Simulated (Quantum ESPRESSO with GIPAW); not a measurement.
# How far the functional moves the shieldings of BN

BN (space group P6₃/mmc, No. 194). GIPAW with LDA, Wu-Cohen and PBE, as programmed for Quantum ESPRESSO, gave the shielding tensors, after the atoms had been relaxed in the given cell. Atoms, cutoff and mesh are the same in all of them. The shieldings leave out the macroscopic shape term, which is the same for all sites.

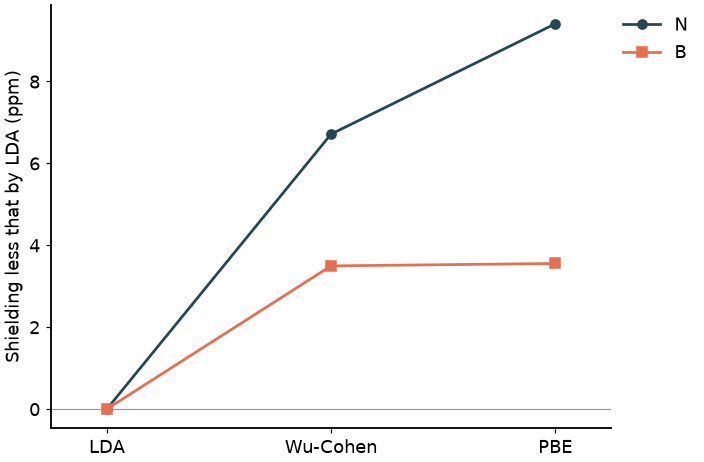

| site | neighbours | LDA (ppm) | Wu-Cohen (ppm) | PBE (ppm) |
| --- | --- | --- | --- | --- |
| N | three B at 1.44 Å | 99.1 | 105.9 | 108.5 |
| B | three N at 1.44 Å | 54.7 | 58.2 | 58.3 |

N answers more to the functional: its shielding spans 9.4 ppm, that of B only 3.6 ppm. Shieldings of different functionals shouldn't be mixed: a shift needs its reference from the same one.

Values given without a source come from calculations.

Measured cost of this study's runs, whether or not they are used above (BN, 4 atoms, k-mesh 10×10×3, cutoff 55 Ry), all on 4 MPI ranks of Arm Neoverse V2, shared host:

| program | run | level | wall time |
| --- | --- | --- | --- |
| Quantum ESPRESSO's pw.x | SCF | PBE | 4.7 s |
| Quantum ESPRESSO's gipaw.x | NMR shieldings | PBE | 27 s |
| Quantum ESPRESSO's pw.x | SCF | LDA | 3.5 s |
| Quantum ESPRESSO's gipaw.x | NMR shieldings | LDA | 28 s |
| Quantum ESPRESSO's pw.x | SCF | Wu-Cohen | 5 s |
| Quantum ESPRESSO's gipaw.x | NMR shieldings | Wu-Cohen | 28 s |

Each time is that of one step. Some steps read the files of earlier runs, which need not all be listed here.

[This study's Quantum ESPRESSO runs used a patched development version (8.0dev).]
